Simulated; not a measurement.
# ZrAs₂: crystal structure

ZrAs₂ (space group Pnma, No. 62), with a = 6.759 Å, b = 3.667 Å and c = 9.008 Å. The picture shows the structure after relaxing cell and atoms with PBEsol.

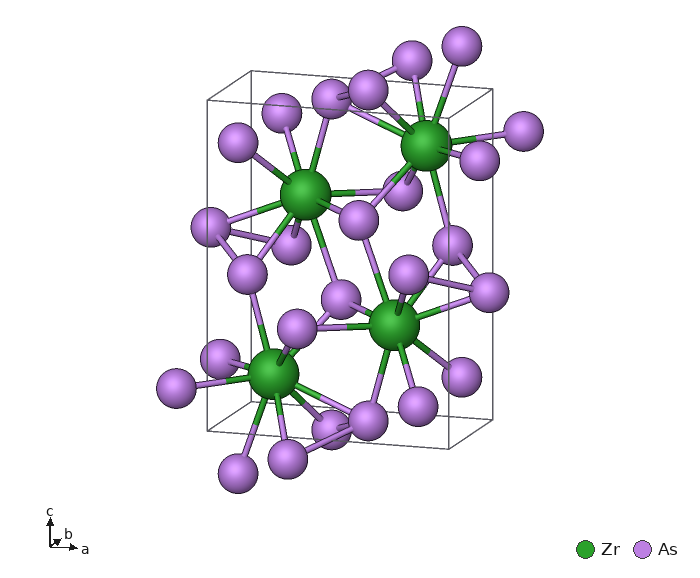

Thin lines mark the conventional cell. Atoms beyond the cell are drawn where they complete the neighbours of those inside.

Each Zr has nine As neighbours, 2.76–2.95 Å away. Taken together, the bonds run through the whole crystal in three dimensions.

With 4 formula units in a cell of 223.2 Å³ the density is 7.17 g/cm³.

Measured cost: 21 s on 1 × NVIDIA GB200 (shared by up to 2 runs) with 16 threads of Arm Neoverse V2, shared host (cell relaxation, PBEsol, ZrAs2, 12 atoms, k-mesh 6×12×6, cutoff 420 eV).
